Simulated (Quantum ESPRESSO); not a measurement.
# Neighbours in Cs, shell by shell

Cs, cubic, space group Im3̄m (No. 229), a = 5.760 Å. This is the relaxed structure, by LDA in Quantum ESPRESSO.

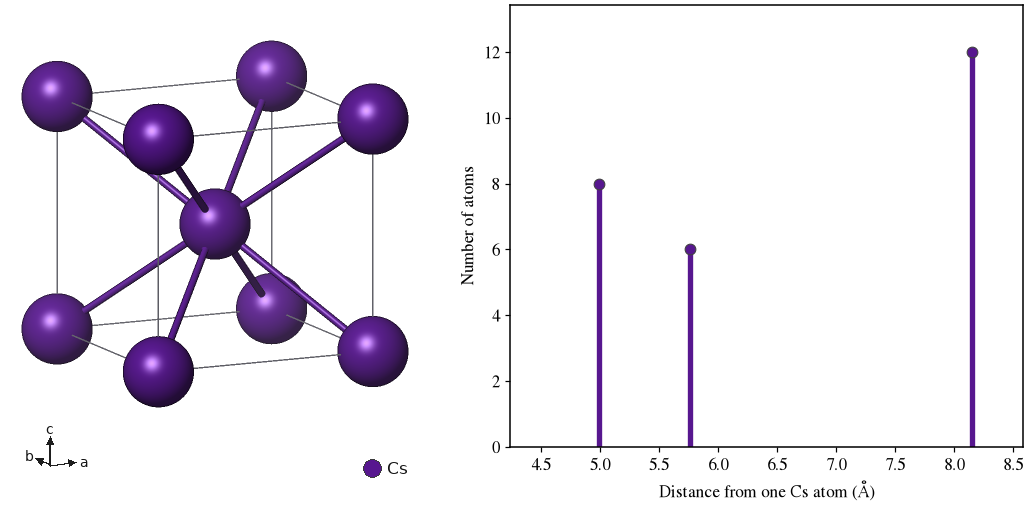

Counting outward from one Cs, the atoms come in shells: 8 Cs at 4.99 Å, 6 Cs at 5.76 Å and 12 Cs at 8.15 Å. Eight nearest neighbours with six more only 15 % farther out mark a body-centred cubic lattice. These are the distances at which a pair distribution function of the crystal peaks.

| distance (Å) | element | atoms |
| --- | --- | --- |
| 4.988 | Cs | 8 |
| 5.760 | Cs | 6 |
| 8.146 | Cs | 12 |

Run time: 33 s on 8 MPI ranks of Arm Neoverse V2, shared host (Quantum ESPRESSO's pw.x, cell relaxation, LDA, Cs, 1 atom, k-mesh 10×10×10, cutoff 653.1 eV).

[This study's Quantum ESPRESSO runs used version 7.5.]
